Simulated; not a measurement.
# CH₅NOSi: inputs that go wrong

3 inputs were typed for CH₅NOSi. Each is run as it stands; the log then has to tell whether the result can be used.

Method: the settings change from run to run; program: unnamed code, Gaussian basis.

### 1 The relaxed structure

The structure was relaxed beforehand with PBE0-D4 in a triple-zeta def2 set.

SMILES `NC(=O)[SiH3]`, 9 atoms, charge 0, spin multiplicity 1.

Atoms are counted from 1 here; the program's logs count them from 0.

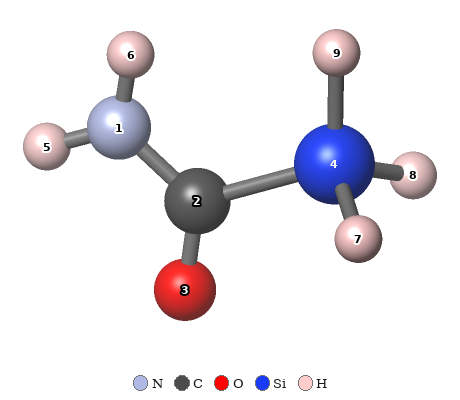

The structure; nitrogen light blue, carbon dark grey, oxygen red, silicon blue, hydrogen pink; atoms are numbered from 1 in the order of the file.

### 2 Attempt 1

in.yaml reads:

```yaml
crystal:
  periodic: [false, false, false]
  atoms:
    - {symbol: N, position_ang: [1.064737, 2.979235, -1.324027]}
    - {symbol: C, position_ang: [1.287453, 0.014870, -1.135250]}
    - {symbol: O, position_ang: [3.072081, -1.397798, -2.540968]}
    - {symbol: Si, position_ang: [-1.326925, -2.059019, 1.464841]}
    - {symbol: H, position_ang: [2.430003, 4.078456, -2.684925]}
    - {symbol: H, position_ang: [-0.421662, 4.109871, -0.146664]}
    - {symbol: H, position_ang: [-3.045845, -4.163152, -0.335804]}
    - {symbol: H, position_ang: [0.503437, -3.646951, 3.644876]}
    - {symbol: H, position_ang: [-3.368360, -0.017372, 3.020079]}
basis:
  gaussian: {orbitals: def2-SVPD}
hamiltonian: {xc: {name: BHLYP}}
output: {forces: true}
```

On the command line:

```console
$ dft run in.yaml --threads 2 --pin off --events-out ev --progress --plain --max-ram 4352MiB
```

Output:

```text
Functional definition: BHLYP
  name "BHLYP"
  cite "Becke, J. Chem. Phys. 98, 1372 (1993) doi:10.1063/1.464304"
  cite "Becke, Phys. Rev. A 38, 3098 (1988) doi:10.1103/PhysRevA.38.3098"
  cite "Lee, Yang & Parr, Phys. Rev. B 37, 785 (1988) doi:10.1103/PhysRevB.37.785"
  parameter a = 0.5
  exchange = (1 - a)*b88_x + a*exact_x
  correlation = lyp_c
1242 factors; integrals over basis functions are off by at most 3.8e-4 eV
mean field evaluation 1: about -12433.1776 eV, gradient 1.1e2 eV
mean field evaluation 2: about -11778.7166 eV, gradient 2.2e2 eV
mean field evaluation 4: about -11871.7992 eV, gradient 1.9e2 eV
mean field evaluation 8: about -12477.0229 eV, gradient 1.9e1 eV
mean field evaluation 16: about -12480.1097 eV, gradient 1.1e1 eV
mean field evaluation 32: about -12480.6681 eV, gradient 2.1e-5 eV
mean field evaluation 64: about -12480.6459 eV, gradient 1.0e0 eV
mean field -12480.66810278 eV, -458.6560930764 hartree, gradient 8.9e-6 eV, S^2 0.000000; 6 other end points of the search recorded, 0 dependent functions left out
the calculation of the forces begins
reference -12480.66844663 eV, -458.6561057127 hartree; 20, 20 occupied and 107, 107 virtual orbitals, 1242 factors
Total energy: -12480.66844663 eV, -458.6561057127 hartree
Atom 0 at     1.064737     2.979235    -1.324027 Å, force    -0.047945     2.078758    -0.111785 eV/Å
Atom 1 at     1.287453     0.014870    -1.135250 Å, force     1.065835    -0.538921    -0.875396 eV/Å
Atom 2 at     3.072081    -1.397798    -2.540968 Å, force    -1.178032     0.968306     0.897702 eV/Å
Atom 3 at    -1.326925    -2.059019     1.464841 Å, force    -0.739133    -0.693086     0.749046 eV/Å
Atom 4 at     2.430003     4.078456    -2.684925 Å, force    -1.718046    -1.301498     1.670383 eV/Å
Atom 5 at    -0.421662     4.109871    -0.146664 Å, force     1.793399    -1.335382    -1.486940 eV/Å
Atom 6 at    -3.045845    -4.163152    -0.335804 Å, force     0.744423     0.897895     0.726082 eV/Å
Atom 7 at     0.503437    -3.646951     3.644876 Å, force    -0.738969     0.684727    -0.938910 eV/Å
Atom 8 at    -3.368360    -0.017372     3.020079 Å, force     0.818468    -0.760799    -0.630182 eV/Å
Dipole moment:    -0.564707     0.032224     0.526333 e Å
```

Wall time 10 s (2 threads of Arm Neoverse V1, shared host).

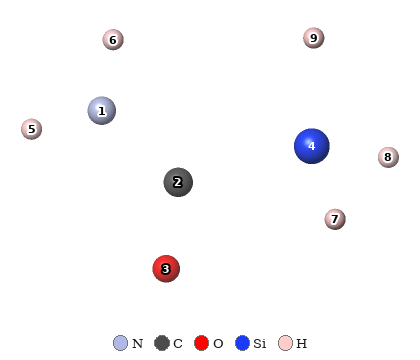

The geometry of this input.

Diagnosis: It ended without an error, which proves nothing about the input. The geometry is stretched to more than twice its size. The shortest distance is 2.21 Å (N1–H6), against 1.00 Å in the relaxed molecule. Its energy is no property of the relaxed molecule. Cure: use the relaxed coordinates.

### 3 Attempt 2

in.yaml reads:

```yaml
crystal:
  periodic: [true, true, true]
  atoms:
    - {symbol: N, position_ang: [0.483971, 1.354198, -0.601831]}
    - {symbol: C, position_ang: [0.585206, 0.006759, -0.516023]}
    - {symbol: O, position_ang: [1.396400, -0.635363, -1.154985]}
    - {symbol: Si, position_ang: [-0.603148, -0.935918, 0.665837]}
    - {symbol: H, position_ang: [1.104547, 1.853844, -1.220421]}
    - {symbol: H, position_ang: [-0.191665, 1.868123, -0.066665]}
    - {symbol: H, position_ang: [-1.384475, -1.892342, -0.152638]}
    - {symbol: H, position_ang: [0.228835, -1.657705, 1.656762]}
    - {symbol: H, position_ang: [-1.531073, -0.007896, 1.372763]}
basis:
  gaussian: {orbitals: def2-SVP}
hamiltonian: {xc: {name: BHLYP}, dispersion: d4}
scf: {lower_state_search: off}
output: {forces: true}
```

Same command.

Output:

```text
Error: YAML parse error: error: line 2 column 3: crystal: missing field `lattice` (a structure is typed as `lattice` and `atoms`, a molecule's as `atoms` in Å alone, or read from a run's directory, `checkpoint`)
 --> <input>:2:3
  |
1 | crystal:
2 |   periodic: [true, true, true]
  |   ^ crystal: missing field `lattice` (a structure is typed as `lattice` and `atoms`, a molecule's as `atoms` in Å alone, or read from a run's directory, `checkpoint`)
3 |   atoms:
4 |     - {symbol: N, position_ang: [0.483971, 1.354198, -0.601831]}
  |
```

Run time: 0.05 s. Hardware: 2 threads of Arm Neoverse V1, shared host.

What is wrong: The program refused the input. The molecule is marked periodic without a cell. Cure: set periodic to false, or give a lattice.

### 4 Attempt 3

in.yaml reads:

```yaml
crystal:
  periodic: [false, false, false]
  atoms:
    - {symbol: N, position_ang: [0.483971, 1.354198, -0.601831]}
    - {symbol: C, position_ang: [0.585206, 0.006759, -0.516023]}
    - {symbol: O, position_ang: [1.396400, -0.635363, -1.154985]}
    - {symbol: Si, position_ang: [-0.603148, -0.935918, 0.665837]}
    - {symbol: H, position_ang: [1.104547, 1.853844, -1.220421]}
    - {symbol: H, position_ang: [-0.191665, 1.868123, -0.066665]}
    - {symbol: H, position_ang: [-1.384475, -1.892342, -0.152638]}
    - {symbol: H, position_ang: [0.228835, -1.657705, 1.656762]}
    - {symbol: H, position_ang: [-1.531073, -0.007896, 1.372763]}
basis:
  gaussian: {orbitals: STO-3G}
magnetization: {spin_polarized: true, initial_magnetization: 1}
hamiltonian: {xc: {name: HF}}
correlation: {method: ccsd_t}
```

The command is unchanged.

Output:

```text
Error: a molecule whose nuclei and cores have a total charge of 40 cannot have a net charge of 0 together with 1 unpaired electrons
```

Run time: 0.05 s. Hardware: 2 threads of Arm Neoverse V1, shared host.

Diagnosis: The program refused the input. The number of unpaired electrons doesn't fit the electron count. To mend it, make charge and initial_magnetization agree: an even electron count takes an even number of unpaired electrons.

### 5 Summary

| attempt | level | ended | cause | time |
| --- | --- | --- | --- | --- |
| 1 | BHLYP/def2-SVPD | converged | the geometry is stretched to more than twice its size | 10 s |
| 2 | BHLYP/def2-SVP | refused | the molecule is marked periodic without a cell | 0.05 s |
| 3 | CCSD(T)/STO-3G | refused | the number of unpaired electrons doesn't fit the electron count | 0.05 s |

**Reading.** 1 converged, 2 refused. A refusal costs next to no computing time. The dangerous case is the input that converges on a wrong geometry, charge, spin, basis or grid: often only a look at the input shows it.
